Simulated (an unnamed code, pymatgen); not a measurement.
# Lattice constants of TiO₂: measured and computed

Rutile (TiO₂) (space group P4₂/mnm, No. 136); a = 4.592 Å and c = 2.957 Å, as measured (American Mineralogist 80, 448 (1995)). The cell and the atoms were relaxed at zero pressure with eight functionals in the unnamed code.

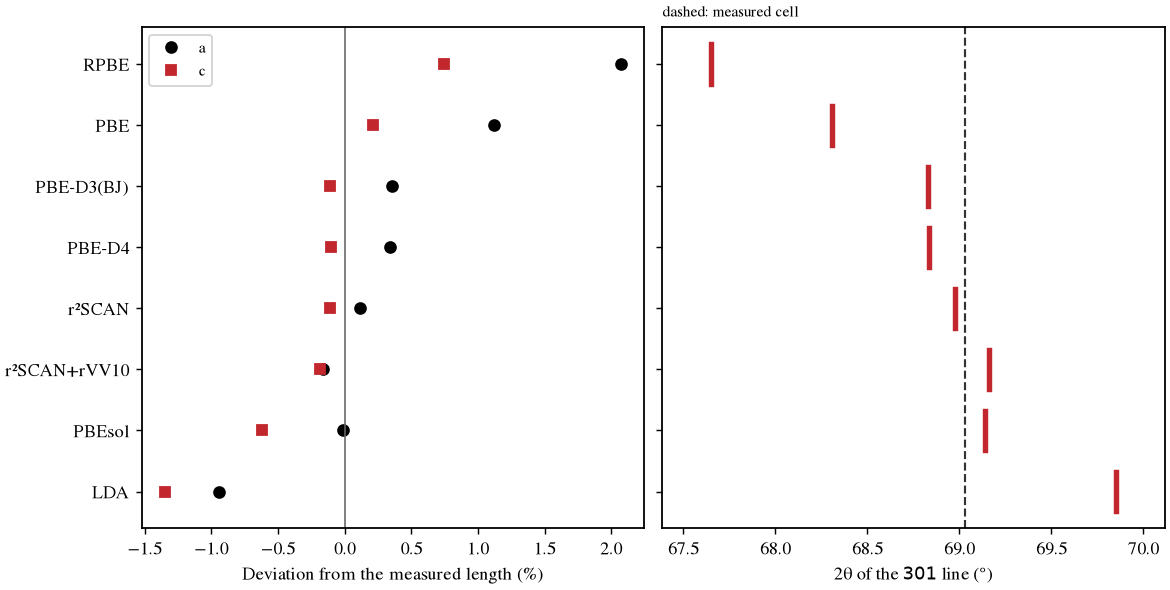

r²SCAN comes closest to the measured volume (+0.1 %); LDA gives the smallest cell (−3.2 %) and RPBE the largest (+5.0 %). LDA, PBEsol and PBE follow in their usual order: LDA binds most strongly, PBE least. The dispersion correction in PBE-D4 makes the cell's volume 1.8 % smaller than with PBE alone. In a powder pattern that matters: with Cu Kα₁ radiation (1.5406 Å) the (301) line stands at 69.03° for the measured cell and between 67.65° and 69.85° for the computed ones. The computed cells leave out thermal expansion and zero-point motion, which usually make a real cell slightly larger; it was measured at 300 K.

```
  functional  a (Å)  c (Å)  volume (%)
    measured  4.592  2.957            
         LDA  4.549  2.917        −3.2
      PBEsol  4.592  2.939        −0.6
r²SCAN+rVV10  4.585  2.952        −0.5
      r²SCAN  4.598  2.954        +0.1
      PBE-D4  4.608  2.954        +0.6
  PBE-D3(BJ)  4.608  2.954        +0.6
         PBE  4.644  2.964        +2.5
        RPBE  4.688  2.979        +5.0
```

Wall times of the underlying runs (TiO2), all on 4 threads of Intel Xeon 6975P-C (Granite Rapids), shared host:

| program | run | level | atoms | k-mesh | cutoff | wall time |
| --- | --- | --- | --- | --- | --- | --- |
| pymatgen | X-ray powder pattern | – | – | – | – | 1.6 s |
| unnamed code | cell relaxation | PBE | 6 | 6×6×9 | 420 eV | 5.7 s |
| unnamed code | cell relaxation | LDA | 6 | 6×6×9 | 420 eV | 4.9 s |
| unnamed code | cell relaxation | PBEsol | 6 | 6×6×9 | 420 eV | 5 s |
| unnamed code | cell relaxation | PBE-D3(BJ) | 6 | 6×6×9 | 420 eV | 4.7 s |
| unnamed code | cell relaxation | PBE-D4 | 6 | 6×6×9 | 420 eV | 5.2 s |
| unnamed code | cell relaxation | RPBE | 6 | 6×6×9 | 420 eV | 6.3 s |
| unnamed code | cell relaxation | r2SCAN | 6 | 6×6×9 | 500 eV | 8 s |
| unnamed code | cell relaxation | r2SCAN+rVV10 | 6 | 6×6×9 | 500 eV | 14 s |
